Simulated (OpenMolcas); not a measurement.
## C²⁺: multiconfigurational calculation

C²⁺. Computed at this level: state-averaged SS-CASPT2, IPEA shift 0.25, sigma2 shift 0.3 hartree, closed shells 1s correlated, active space 2 electrons in the shells 2s 2p, basis ANO-R1, X2C scalar Hamiltonian, spin-orbit coupling by RASSI with atomic mean-field integrals (OpenMolcas).

## Input
```
&GATEWAY
Coord
1

C 0.0 0.0 0.0
Basis=ANO-R1
Group=XYZ
NoMove
AngMom=0.0 0.0 0.0
AMFI
&SEWARD
&RASSCF
FileOrb=start.orb
Symmetry=1
Spin=3
nActEl=2 0 0
Inactive=1 0
Ras2=1 3
CIRoot=3 3 1
SDav=3
CIMx=300
Iter=120 100
PrWF=0.3
OrbListing=Nothing
MaxOrb=0
Atom
>>> COPY $Project.JobIph JOB001
&RASSCF
FileOrb=start.orb
Symmetry=1
Spin=1
nActEl=2 0 0
Inactive=1 0
Ras2=1 3
CIRoot=7 7 1
SDav=7
CIMx=300
Iter=120 100
PrWF=0.3
OrbListing=Nothing
MaxOrb=0
Atom
>>> COPY $Project.JobIph JOB002
&RASSCF
FileOrb=start.orb
Symmetry=2
Spin=3
nActEl=2 0 0
Inactive=1 0
Ras2=1 3
CIRoot=3 3 1
SDav=3
CIMx=300
Iter=120 100
PrWF=0.3
OrbListing=Nothing
MaxOrb=0
Atom
>>> COPY $Project.JobIph JOB003
&RASSCF
FileOrb=start.orb
Symmetry=2
Spin=1
nActEl=2 0 0
Inactive=1 0
Ras2=1 3
CIRoot=3 3 1
SDav=3
CIMx=300
Iter=120 100
PrWF=0.3
OrbListing=Nothing
MaxOrb=0
Atom
>>> COPY $Project.JobIph JOB004
&RASSI
NrOfJobIphs=4 3 7 3 3
1 2 3
1 2 3 4 5 6 7
1 2 3
1 2 3
IphNames
JOB001
JOB002
JOB003
JOB004
EJob
SpinOrbit
DIPRint=1.0
SOCoupling=1000.0
Subsets=2
MEES
Property=10
'ANGMOM' 1 'ANGMOM' 2 'ANGMOM' 3 'MLTPL  1' 1 'MLTPL  1' 2 'MLTPL  1' 3
'AMFI' 1 'AMFI' 2 'AMFI' 3 'MLTPL  2' 6
SOProperty=3
'ANGMOM' 1 'ANGMOM' 2 'ANGMOM' 3
>>> COPY JOB001 $Project.JobIph
&CASPT2
Multistate=3 1 2 3
Frozen=0 0
IPEA=0.25
Sig2=0.3
MaxIter=60
WThr=0.0 0.3 0.05
PrWF=0.5
NoMix
>>> COPY JOB002 $Project.JobIph
&CASPT2
Multistate=7 1 2 3 4 5 6 7
Frozen=0 0
IPEA=0.25
Sig2=0.3
MaxIter=60
WThr=0.0 0.3 0.05
PrWF=0.5
NoMix
>>> COPY JOB003 $Project.JobIph
&CASPT2
Multistate=3 1 2 3
Frozen=0 0
IPEA=0.25
Sig2=0.3
MaxIter=60
WThr=0.0 0.3 0.05
PrWF=0.5
NoMix
>>> COPY JOB004 $Project.JobIph
&CASPT2
Multistate=3 1 2 3
Frozen=0 0
IPEA=0.25
Sig2=0.3
MaxIter=60
WThr=0.0 0.3 0.05
PrWF=0.5
NoMix
```

The file start.orb holds starting orbitals from an earlier step. A driver script formed the levels outside the program, from RASSI's spin-orbit matrix and the CASPT2 energies (for multi-state variants, the effective Hamiltonian), averaged over the components of each term or state. The log and the time are those of the CASPT2 step.

Run as:
```bash
OMP_NUM_THREADS=1 MOLCAS_MEM=1689 MOLCAS_PROJECT=a pymolcas a.inp > a.log  # once for each step of the input, in one work folder
```

## Output (extracts)
```
--- CASPT2 ---
Orbital specifications:
      -----------------------

      Symmetry species                           1   2
                                                ag  au
      Frozen orbitals                            0   0
      Inactive orbitals                          1   0
      Active orbitals                            1   3
      Secondary orbitals                         6   3
      Deleted orbitals                           0   0
      Number of basis functions                  8   6
Type of calculation                        MS-CASPT2
      Fock operator                              state-specific
      IPEA shift                                 0.25
      Real shift                                 0.00
      Imaginary shift                            0.00
      Sigma^2 regularizer                        0.30
      The input orbitals will be transformed to quasi-canonical
Reference energy:         -35.8529565012
      E2 (Non-variational):      -0.0068866406
      Shift correction:           0.0000000002
      E2 (Variational):          -0.0068866404
      Total energy:             -35.8598431416
      Residual norm:              0.0000000348
      Reference weight:           0.99817
      Contributions to the CASPT2 correlation energy
      Active & Virtual Only:         -0.0047046546
      One Inactive Excited:          -0.0014086168
      Two Inactive Excited:          -0.0007733692
Reference energy:         -35.8529565012
      E2 (Non-variational):      -0.0068866406
      Shift correction:           0.0000000002
      E2 (Variational):          -0.0068866404
      Total energy:             -35.8598431416
      Residual norm:              0.0000000348
      Reference weight:           0.99817
      Contributions to the CASPT2 correlation energy
      Active & Virtual Only:         -0.0047046546
      One Inactive Excited:          -0.0014086168
      Two Inactive Excited:          -0.0007733692
::    CASPT2 Root  1     Total energy:    -35.85984314
::    CASPT2 Root  2     Total energy:    -35.85984314
::    CASPT2 Root  3     Total energy:    -35.85984314
::    MS-CASPT2 Root  1     Total energy:    -35.85984314
::    MS-CASPT2 Root  2     Total energy:    -35.85984314
::    MS-CASPT2 Root  3     Total energy:    -35.85984314
--- CASPT2 ---
Orbital specifications:
      -----------------------

      Symmetry species                           1   2
                                                ag  au
      Frozen orbitals                            0   0
      Inactive orbitals                          1   0
      Active orbitals                            1   3
      Secondary orbitals                         6   3
      Deleted orbitals                           0   0
      Number of basis functions                  8   6
Type of calculation                        MS-CASPT2
      Fock operator                              state-specific
      IPEA shift                                 0.25
      Real shift                                 0.00
      Imaginary shift                            0.00
      Sigma^2 regularizer                        0.30
      The input orbitals will be transformed to quasi-canonical
Reference energy:         -36.4915307312
      E2 (Non-variational):      -0.0037421716
      Shift correction:           0.0000000005
      E2 (Variational):          -0.0037421711
      Total energy:             -36.4952729023
      Residual norm:              0.0000000305
      Reference weight:           0.99895
      Contributions to the CASPT2 correlation energy
      Active & Virtual Only:         -0.0024667209
      One Inactive Excited:          -0.0009151722
      Two Inactive Excited:          -0.0003602785
Reference energy:         -35.7761971786
      E2 (Non-variational):      -0.0328025330
      Shift correction:           0.0000000006
      E2 (Variational):          -0.0328025324
      Total energy:             -35.8089997110
      Residual norm:              0.0000003436
      Reference weight:           0.97996
      Contributions to the CASPT2 correlation energy
      Active & Virtual Only:         -0.0311016510
      One Inactive Excited:          -0.0009276645
      Two Inactive Excited:          -0.0007732175
::    CASPT2 Root  1     Total energy:    -36.49527290
::    CASPT2 Root  2     Total energy:    -35.80899971
::    CASPT2 Root  3     Total energy:    -35.80899986
::    CASPT2 Root  4     Total energy:    -35.80900006
::    CASPT2 Root  5     Total energy:    -35.80899970
::    CASPT2 Root  6     Total energy:    -35.80900024
::    CASPT2 Root  7     Total energy:    -35.63268291
::    MS-CASPT2 Root  1     Total energy:    -36.49531156
::    MS-CASPT2 Root  2     Total energy:    -35.80900053
::    MS-CASPT2 Root  3     Total energy:    -35.80900036
::    MS-CASPT2 Root  4     Total energy:    -35.80899998
::    MS-CASPT2 Root  5     Total energy:    -35.80899948
::    MS-CASPT2 Root  6     Total energy:    -35.80899924
::    MS-CASPT2 Root  7     Total energy:    -35.63264425
--- CASPT2 ---
Orbital specifications:
      -----------------------

      Symmetry species                           1   2
                                                ag  au
      Frozen orbitals                            0   0
      Inactive orbitals                          1   0
      Active orbitals                            1   3
      Secondary orbitals                         6   3
      Deleted orbitals                           0   0
      Number of basis functions                  8   6
Type of calculation                        MS-CASPT2
      Fock operator                              state-specific
      IPEA shift                                 0.25
      Real shift                                 0.00
      Imaginary shift                            0.00
      Sigma^2 regularizer                        0.30
      The input orbitals will be transformed to quasi-canonical
Reference energy:         -36.2476238943
      E2 (Non-variational):      -0.0059438295
      Shift correction:           0.0000000033
      E2 (Variational):          -0.0059438263
      Total energy:             -36.2535677206
      Residual norm:              0.0000001962
      Reference weight:           0.99763
      Contributions to the CASPT2 correlation energy
      Active & Virtual Only:         -0.0047265171
      One Inactive Excited:          -0.0007513529
      Two Inactive Excited:          -0.0004659595
Reference energy:         -36.2476238943
      E2 (Non-variational):      -0.0059438295
      Shift correction:           0.0000000033
      E2 (Variational):          -0.0059438263
      Total energy:             -36.2535677206
      Residual norm:              0.0000001962
      Reference weight:           0.99763
      Contributions to the CASPT2 correlation energy
      Active & Virtual Only:         -0.0047265171
      One Inactive Excited:          -0.0007513529
      Two Inactive Excited:          -0.0004659595
::    CASPT2 Root  1     Total energy:    -36.25356772
::    CASPT2 Root  2     Total energy:    -36.25356772
::    CASPT2 Root  3     Total energy:    -36.25356772
::    MS-CASPT2 Root  1     Total energy:    -36.25356772
::    MS-CASPT2 Root  2     Total energy:    -36.25356772
::    MS-CASPT2 Root  3     Total energy:    -36.25356772
--- CASPT2 ---
Orbital specifications:
      -----------------------

      Symmetry species                           1   2
                                                ag  au
      Frozen orbitals                            0   0
      Inactive orbitals                          1   0
      Active orbitals                            1   3
      Secondary orbitals                         6   3
      Deleted orbitals                           0   0
      Number of basis functions                  8   6
Type of calculation                        MS-CASPT2
      Fock operator                              state-specific
      IPEA shift                                 0.25
      Real shift                                 0.00
      Imaginary shift                            0.00
      Sigma^2 regularizer                        0.30
      The input orbitals will be transformed to quasi-canonical
Reference energy:         -35.9717334853
      E2 (Non-variational):      -0.0344903698
      Shift correction:           0.0000000035
      E2 (Variational):          -0.0344903663
      Total energy:             -36.0062238516
      Residual norm:              0.0000001209
      Reference weight:           0.98418
      Contributions to the CASPT2 correlation energy
      Active & Virtual Only:         -0.0327264538
      One Inactive Excited:          -0.0012567012
      Two Inactive Excited:          -0.0005072149
Reference energy:         -35.9717334853
      E2 (Non-variational):      -0.0344903698
      Shift correction:           0.0000000035
      E2 (Variational):          -0.0344903663
      Total energy:             -36.0062238516
      Residual norm:              0.0000001209
      Reference weight:           0.98418
      Contributions to the CASPT2 correlation energy
      Active & Virtual Only:         -0.0327264538
      One Inactive Excited:          -0.0012567012
      Two Inactive Excited:          -0.0005072149
::    CASPT2 Root  1     Total energy:    -36.00622385
::    CASPT2 Root  2     Total energy:    -36.00622385
::    CASPT2 Root  3     Total energy:    -36.00622385
::    MS-CASPT2 Root  1     Total energy:    -36.00622385
::    MS-CASPT2 Root  2     Total energy:    -36.00622385
::    MS-CASPT2 Root  3     Total energy:    -36.00622385
```

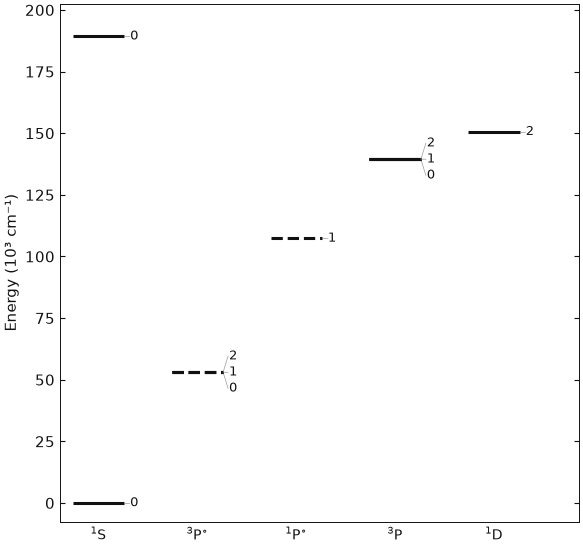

**Figure 1.** Level diagram of C III (C²⁺). The lowest level is 2s² ¹S₀. The first excited level, 2s 2p ³P°₀, lies at 53,000 cm⁻¹. It is also the lowest level of opposite parity. The leading LS term holds 100 % of a level on average.

```
Configuration  Level  E (cm⁻¹)  LS purity (%)
          2s²    ¹S₀         0            100
        2s 2p   ³P°₀    53,000            100
        2s 2p   ³P°₁    53,020            100
        2s 2p   ³P°₂    53,070            100
        2s 2p   ¹P°₁   107,300            100
          2p²    ³P₀   139,400            100
          2p²    ³P₁   139,400            100
          2p²    ³P₂   139,500            100
          2p²    ¹D₂   150,600            100
          2p²    ¹S₀   189,300            100
```

## Summary

- outcome: converged
- lowest level: 2s² ¹S₀
- first excited level: 2s 2p ³P°₀, 52,998 cm⁻¹ (measured: 52,367)
- energy of the lowest spin-free term: −36.49527 hartree
- energy of the lowest spin-orbit level: −36.49527 hartree
- CASPT2 correlation energy: −0.0037 hartree
- largest spread among components of a term: 0.1 cm⁻¹
- lowest reference weight: 0.980
- hardware: 1 CPU thread, shared host
- wall time: 1.3 s

## Remarks

The run is of multi-state type; this report uses its single-state energies. Caveats: only configurations of the active space are included.
